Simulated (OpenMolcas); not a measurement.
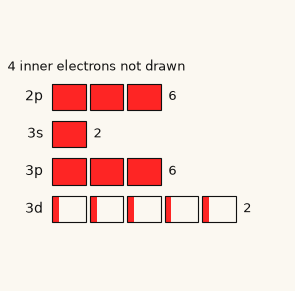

Figure 1. The outer shells of the leading configuration of the lowest level: a box for each of the 2l + 1 orbitals, shaded by the share of the shell that is filled, with the electron count at the right.

# Run report: Ti²⁺, multiconfigurational calculation

System: Ti²⁺, among 8 point charges of −1.5 e at 1.67 Å, cube (Oh), whose field is part of the energies.
Method: state-averaged CASSCF, active space 2 electrons in the shell 3d, basis ANO-RCC-VDZP, DKH2 scalar Hamiltonian, spin-orbit coupling by RASSI with atomic mean-field integrals (OpenMolcas).

**Output (extracts)**
```
--- SEWARD ---
Basis set label: TI.ANO-RCC...5S4P2D1F.

      Electronic valence basis set:
      ------------------
      Associated Effective Charge  22.000000 au
      Associated Actual Charge     22.000000 au
      Nuclear Model: Point charge

      Shell  nPrim  nBasis  Cartesian Spherical Contaminant
         s      21       5        X
         p      15       4        X
         d      10       2                 X
         f       6       1                 X
                  Relativistic Douglas-Kroll-Hess integrals:
                    - DKH order of Hamiltonian: 2
                    - DKH order of Properties : 0
                  Atomic mean-field integrals
--- RASSCF ---
Wave function specifications:
      -----------------------------

      Number of closed shell electrons          18
      Number of electrons in active shells       2
      Max number of holes in RAS1 space          0
      Max nr of electrons in RAS3 space          0
      Number of inactive orbitals                9
      Number of active orbitals                  5
      Number of secondary orbitals              20
      Spin quantum number                      1.0
      State symmetry                             1
Orbital specifications:
      -----------------------

      Symmetry species                           1   2
                                                ag  au
      Frozen orbitals                            0   0
      Inactive orbitals                          3   6
      Active orbitals                            5   0
      RAS1 orbitals                              0   0
      RAS2 orbitals                              5   0
      RAS3 orbitals                              0   0
      Secondary orbitals                         7  13
      Deleted orbitals                           0   0
      Number of basis functions                 15  19
      Number of CSFs                            10
      Number of root(s) required                10
      Iter CI   SX   CI       RASSCF       Energy    max ROT     max BLB   max BLB  Level Ln srch  Step   QN
          iter iter root      energy       change     param      element    value   shift minimum  type update
 Nr of preliminary CI iterations:   1
        1   1    6    0  -859.70712230    0.00E+00   1.92E-01*   5  11 2 -6.08E-02*  0.31   0.00    SX    NO
        2   1    6    0  -859.73404513   -2.69E-02*  7.32E-02    5  11 2 -3.56E-02*  0.19   0.00    SX    NO
        3   1    6    0  -859.73873869   -4.69E-03*  3.15E-02    5  11 2 -7.49E-03*  0.16   0.00    SX    NO
        4   1    5    0  -859.73943810   -6.99E-04*  1.06E-02    5  11 2 -4.40E-03*  0.15   0.00    SX    NO
        5   1    5    0  -859.73953900   -1.01E-04*  6.02E-03    5   8 2  1.10E-03*  0.14   1.58    LS   YES
        6   1    5    0  -859.73955456   -1.56E-05*  1.38E-03    5  11 2  1.22E-03*  0.14   1.02    QN   YES
        7   1    5    0  -859.73955565   -1.09E-06* -3.76E-04    6  12 2 -4.62E-04*  0.14   0.72    QN   YES
        8   1    4    0  -859.73955585   -1.99E-07* -6.80E-06    6  16 2  1.29E-05   0.14   1.01    QN   YES
        9   1    3    0  -859.73955585   -3.04E-10   2.98E-06    6   9 2  2.90E-06   0.14   1.29    QN   YES
      Convergence after  9 iterations
       10   1    3    0  -859.73955585   -1.76E-11   2.98E-06    6  16 2 -4.00E-07   0.14   1.29    QN   YES
      Natural orbitals and occupation numbers for root  1
      sym 1:   0.000000   0.000000   1.000000  -0.000000   1.000000
      Natural orbitals and occupation numbers for root  2
      sym 1:  -0.000000   0.750255   0.249745   0.750255   0.249745
      Natural orbitals and occupation numbers for root  3
      sym 1:  -0.000000   0.744099   0.255901   0.255901   0.744099
::    RASSCF root number  1 Total energy:   -859.87960748
::    RASSCF root number  2 Total energy:   -859.78389122
::    RASSCF root number  3 Total energy:   -859.78389122
::    RASSCF root number  4 Total energy:   -859.78389122
::    RASSCF root number  5 Total energy:   -859.75363524
::    RASSCF root number  6 Total energy:   -859.75363524
::    RASSCF root number  7 Total energy:   -859.75363524
::    RASSCF root number  8 Total energy:   -859.63445722
::    RASSCF root number  9 Total energy:   -859.63445722
::    RASSCF root number 10 Total energy:   -859.63445722
--- RASSCF ---
Wave function specifications:
      -----------------------------

      Number of closed shell electrons          18
      Number of electrons in active shells       2
      Max number of holes in RAS1 space          0
      Max nr of electrons in RAS3 space          0
      Number of inactive orbitals                9
      Number of active orbitals                  5
      Number of secondary orbitals              20
      Spin quantum number                      0.0
      State symmetry                             1
Orbital specifications:
      -----------------------

      Symmetry species                           1   2
                                                ag  au
      Frozen orbitals                            0   0
      Inactive orbitals                          3   6
      Active orbitals                            5   0
      RAS1 orbitals                              0   0
      RAS2 orbitals                              5   0
      RAS3 orbitals                              0   0
      Secondary orbitals                         7  13
      Deleted orbitals                           0   0
      Number of basis functions                 15  19
      Number of CSFs                            15
      Number of root(s) required                15
      Iter CI   SX   CI       RASSCF       Energy    max ROT     max BLB   max BLB  Level Ln srch  Step   QN
          iter iter root      energy       change     param      element    value   shift minimum  type update
 Nr of preliminary CI iterations:   1
        1   1    4    0  -859.69051608    0.00E+00   3.15E-02    7  14 1 -7.42E-03*  0.13   0.00    SX    NO
        2   1    6    0  -859.69173551   -1.22E-03* -6.45E-03    6  10 2 -1.20E-02*  0.13   0.00    SX    NO
        3   1    5    0  -859.69185171   -1.16E-04*  3.61E-03    6  10 2  1.73E-03*  0.13   0.00    SX    NO
        4   1    5    0  -859.69186730   -1.56E-05* -1.09E-03    6  10 2 -2.17E-03*  0.13   0.00    SX    NO
        5   1    5    0  -859.69186985   -2.56E-06*  4.22E-04    6  10 2  5.97E-04*  0.13   0.75    QN   YES
        6   1    4    0  -859.69187044   -5.87E-07*  1.11E-04    6   7 2  4.28E-05   0.13   1.12    QN   YES
        7   1    4    0  -859.69187046   -1.94E-08*  1.31E-05    6  10 2 -1.74E-05   0.13   1.14    QN   YES
        8   1    3    0  -859.69187046   -4.90E-10  -4.58E-07    6   7 2  1.38E-06   0.13   1.04    QN   YES
      Convergence after  8 iterations
        9   1    3    0  -859.69187046   -1.36E-12  -4.58E-07    5   8 2  1.50E-07   0.13   1.04    QN   YES
      Natural orbitals and occupation numbers for root  1
      sym 1:   0.000171   0.000836   0.001762   0.998615   0.998615
      Natural orbitals and occupation numbers for root  2
      sym 1:   0.001675   0.000084   0.001010   0.998615   0.998615
      Natural orbitals and occupation numbers for root  3
      sym 1:   0.010913   0.010913   0.010913   0.983631   0.983631
::    RASSCF root number  1 Total energy:   -859.84503547
::    RASSCF root number  2 Total energy:   -859.84503547
::    RASSCF root number  3 Total energy:   -859.81146358
::    RASSCF root number  4 Total energy:   -859.73974874
::    RASSCF root number  5 Total energy:   -859.73974874
::    RASSCF root number  6 Total energy:   -859.73974874
::    RASSCF root number  7 Total energy:   -859.72747456
::    RASSCF root number  8 Total energy:   -859.72747456
::    RASSCF root number  9 Total energy:   -859.72747456
::    RASSCF root number 10 Total energy:   -859.59185236
::    RASSCF root number 11 Total energy:   -859.59185236
::    RASSCF root number 12 Total energy:   -859.59144123
::    RASSCF root number 13 Total energy:   -859.59144123
::    RASSCF root number 14 Total energy:   -859.59144123
::    RASSCF root number 15 Total energy:   -859.51682411
--- RASSI ---
SPIN-FREE ENERGIES:
  (Shifted by EMIN (a.u.) =       -859.8796074756)

 SF State       Relative EMIN(au)   Rel lowest level(eV)    D:o, cm**(-1)      L_eff

     1             0.0000000000        0.0000000000              0.0000         2.8
    11             0.0345720064        0.9407522186           7587.6784         2.8
    12             0.0345720064        0.9407522186           7587.6784         2.8
    13             0.0681438959        1.8542898729          14955.8564         3.2
     2             0.0957162538        2.6045719515          21007.2895         2.8
     3             0.0957162538        2.6045719515          21007.2895         2.8
     4             0.0957162538        2.6045719515          21007.2895         2.8
     5             0.1259722352        3.4278791487          27647.7099         1.8
     6             0.1259722352        3.4278791487          27647.7099         1.8
     7             0.1259722352        3.4278791487          27647.7099         1.8
    14             0.1398587398        3.8057501889          30695.4454         2.7
    15             0.1398587398        3.8057501889          30695.4454         2.7
    16             0.1398587398        3.8057501889          30695.4454         2.7
    17             0.1521329129        4.1397474526          33389.3150         3.8
    18             0.1521329129        4.1397474526          33389.3150         3.8
    19             0.1521329129        4.1397474526          33389.3150         3.8
     8             0.2451502543        6.6708782581          53804.2617         2.3
     9             0.2451502543        6.6708782581          53804.2617         2.3
    10             0.2451502543        6.6708782581          53804.2617         2.3
    20             0.2877551139        7.8302155474          63154.9475         3.2
    21             0.2877551139        7.8302155474          63154.9475         3.2
    22             0.2881662485        7.8414030905          63245.1812         3.3
    23             0.2881662485        7.8414030905          63245.1812         3.3
    24             0.2881662485        7.8414030905          63245.1812         3.3
    25             0.3627833646        9.8718382565          79621.7452         1.8
     Dipole printing threshold changed to   1.00000000E+00
Eigenvalues of complex Hamiltonian:
   -----------------------------------
  (Shifted by EMIN (a.u.) =       -859.8796074756)

 SO State       Relative EMIN(au)   Rel lowest level(eV)    D:o, cm**(-1)     J-value

     1            -0.0000031864        0.0000000000              0.0000         2.4
     2            -0.0000031864        0.0000000000              0.0000         2.5
     3            -0.0000031864        0.0000000000              0.0000         2.4
     4             0.0345669663        0.9407017783           7587.2715         2.2
     5             0.0345669663        0.9407017783           7587.2715         2.2
     6             0.0681388026        1.8542379822          14955.4379         2.5
     7             0.0954514039        2.5974517254          20949.8610         2.2
     8             0.0955816489        2.6009958737          20978.4465         2.3
     9             0.0955816489        2.6009958737          20978.4465         2.4
    10             0.0955816489        2.6009958737          20978.4465         2.4
    11             0.0958429309        2.6081057193          21035.7913         2.7
    12             0.0958429309        2.6081057193          21035.7913         2.4
    13             0.0958440776        2.6081369220          21036.0429         2.6
    14             0.0958440776        2.6081369220          21036.0429         2.4
    15             0.0958440776        2.6081369220          21036.0429         2.6
    16             0.1258377466        3.4243062349          27618.8924         1.6
    17             0.1259038917        3.4261061335          27633.4096         1.8
    18             0.1259038917        3.4261061335          27633.4096         1.8
    19             0.1259038917        3.4261061335          27633.4096         1.4
    20             0.1260381428        3.4297592918          27662.8743         1.9
    21             0.1260381428        3.4297592918          27662.8743         1.5
    22             0.1260381428        3.4297592918          27662.8743         1.9
    23             0.1260483500        3.4300370442          27665.1145         1.5
    24             0.1260483500        3.4300370442          27665.1145         2.1
    25             0.1398626976        3.8059445935          30697.0133         2.1
    26             0.1398626976        3.8059445935          30697.0133         2.1
    27             0.1398626976        3.8059445935          30697.0133         2.2
    28             0.1521359284        4.1399162183          33390.6762         2.7
    29             0.1521359284        4.1399162183          33390.6762         2.8
    30             0.1521359284        4.1399162183          33390.6762         3.6
    31             0.2449491300        6.6654920947          53760.8194         1.8
    32             0.2449491300        6.6654920947          53760.8194         2.1
    33             0.2449494921        6.6655019470          53760.8988         1.8
    34             0.2449494921        6.6655019470          53760.8988         2.0
    35             0.2449494921        6.6655019470          53760.8988         2.0
    36             0.2453526084        6.6764713007          53849.3726         1.8
    37             0.2453526084        6.6764713007          53849.3726         2.5
    38             0.2453526084        6.6764713007          53849.3726         2.5
    39             0.2455487057        6.6818073806          53892.4110         2.4
    40             0.2877584864        7.8303940253          63156.3871         2.6
    41             0.2877584864        7.8303940253          63156.3871         2.5
Weights of the five most important spin-orbit-free states for each spin-orbit state.

 SO State  Total energy (au)           Spin-free states, spin, and weights
 -------------------------------------------------------------------------------------------------------
    1        -0.000003       1 1.0  1.0000    4 1.0  0.0000    3 1.0  0.0000    2 1.0  0.0000   15 0.0  0.0000
    2        -0.000003       1 1.0  1.0000    3 1.0  0.0000    2 1.0  0.0000   16 0.0  0.0000    4 1.0  0.0000
    3        -0.000003       1 1.0  1.0000    4 1.0  0.0000    2 1.0  0.0000    3 1.0  0.0000   14 0.0  0.0000
    4         0.034567      12 0.0  0.9999    2 1.0  0.0000    3 1.0  0.0000    7 1.0  0.0000    6 1.0  0.0000
    5         0.034567      11 0.0  0.9999    4 1.0  0.0000    5 1.0  0.0000    3 1.0  0.0000    2 1.0  0.0000
    6         0.068139      13 0.0  0.9999    6 1.0  0.0000    7 1.0  0.0000    5 1.0  0.0000   25 0.0  0.0000
    7         0.095451       2 1.0  0.3333    3 1.0  0.3333    4 1.0  0.3333   14 0.0  0.0000   15 0.0  0.0000
    8         0.095582       3 1.0  0.4957    4 1.0  0.4918    2 1.0  0.0124    7 1.0  0.0000    6 1.0  0.0000
    9         0.095582       2 1.0  0.4977    3 1.0  0.2736    4 1.0  0.2285    5 1.0  0.0000    1 1.0  0.0000
   10         0.095582       2 1.0  0.4897    4 1.0  0.2796    3 1.0  0.2305    5 1.0  0.0000    6 1.0  0.0000
   11         0.095843       4 1.0  0.6159    2 1.0  0.1966    3 1.0  0.1872    5 1.0  0.0001    6 1.0  0.0001
   12         0.095843       3 1.0  0.4793    2 1.0  0.4699    4 1.0  0.0505    7 1.0  0.0002   12 0.0  0.0000
```

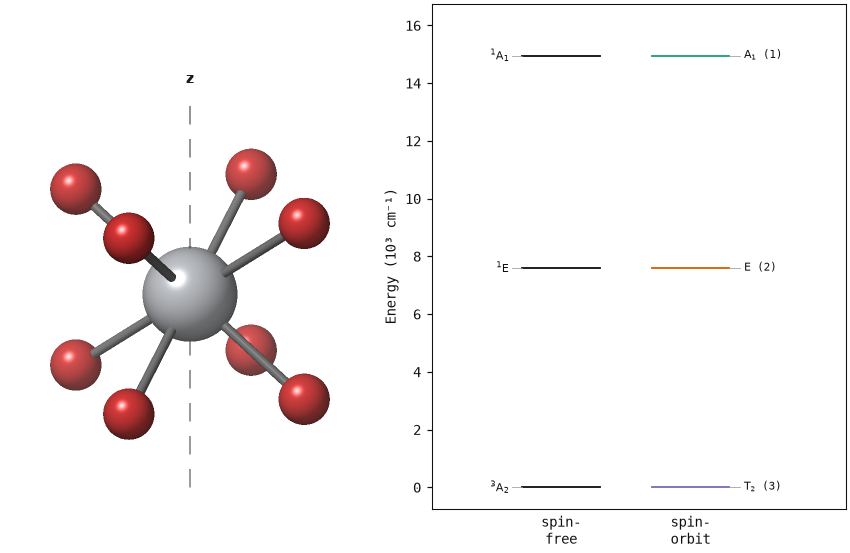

Figure 2. Ti²⁺ (3d²) among 8 point charges of −1.5 e at 1.67 Å, arranged as: cube (Oh), with its levels. Labels give the representation in O, Td, D4 or D3 as the site allows (double group for half-integer spin) where it could be assigned and, in brackets, the degeneracy; spin-free states, where drawn, share the zero of the spin-orbit levels. The ground level is T₂, 3-fold degenerate, 100 % from states of spin multiplicity 3. The next level lies at 7,590 cm⁻¹ (E). The lowest spin-free state is ³A₂, from the free-ion F term.

**Input file**
```
&GATEWAY
Coord
1

Ti 0.0 0.0 0.0
Basis=ANO-RCC-VDZP
Group=XYZ
NoMove
AngMom=0.0 0.0 0.0
AMFI
XField
4 Angstrom 0
0.964175 0.964175 0.964175 -1.500000
0.964175 0.964175 -0.964175 -1.500000
0.964175 -0.964175 0.964175 -1.500000
0.964175 -0.964175 -0.964175 -1.500000
&SEWARD
&RASSCF
FileOrb=start.orb
Symmetry=1
Spin=3
nActEl=2 0 0
Inactive=3 6
Ras2=5 0
CIRoot=10 10 1
SDav=10
CIMx=300
Iter=120 100
PrWF=0.3
OrbListing=Nothing
MaxOrb=0
SupSym
1
10 4 5 6 7 8 11 12 13 14 15
0
>>> COPY $Project.JobIph JOB001
&RASSCF
FileOrb=start.orb
Symmetry=1
Spin=1
nActEl=2 0 0
Inactive=3 6
Ras2=5 0
CIRoot=15 15 1
SDav=15
CIMx=300
Iter=120 100
PrWF=0.3
OrbListing=Nothing
MaxOrb=0
SupSym
1
10 4 5 6 7 8 11 12 13 14 15
0
>>> COPY $Project.JobIph JOB002
&RASSI
NrOfJobIphs=2 10 15
1 2 3 4 5 6 7 8 9 10
1 2 3 4 5 6 7 8 9 10 11 12 13 14 15
IphNames
JOB001
JOB002
EJob
SpinOrbit
DIPRint=1.0
SOCoupling=1000.0
Subsets=2
Property=9
'ANGMOM' 1 'ANGMOM' 2 'ANGMOM' 3 'MLTPL  1' 1 'MLTPL  1' 2 'MLTPL  1' 3
'AMFI' 1 'AMFI' 2 'AMFI' 3
SOProperty=3
'ANGMOM' 1 'ANGMOM' 2 'ANGMOM' 3
```

The file start.orb holds starting orbitals from an earlier step. A driver script formed the levels outside the program, from RASSI's spin-orbit matrix and the active-space energies, averaged over the components of each term or state.

Launched with:
```bash
OMP_NUM_THREADS=1 MOLCAS_MEM=1689 MOLCAS_PROJECT=a pymolcas a.inp > a.log  # once for each step of the input, in one work folder
```

**Summary**

- outcome: converged
- energy of the lowest spin-free term: −859.87961 hartree
- energy of the lowest spin-orbit level: −859.87961 hartree
- largest spread among components of a term: 0.0 cm⁻¹
- hardware: 1 thread of Intel Xeon (Sapphire Rapids), 10 GiB of memory available, shared host
- wall time: 5.4 s

**Remarks**

Without dynamic correlation the splittings between terms come out too large, often by 20 to 50 %. To bear in mind: point charges lack covalency, field too small at true ligand charges.
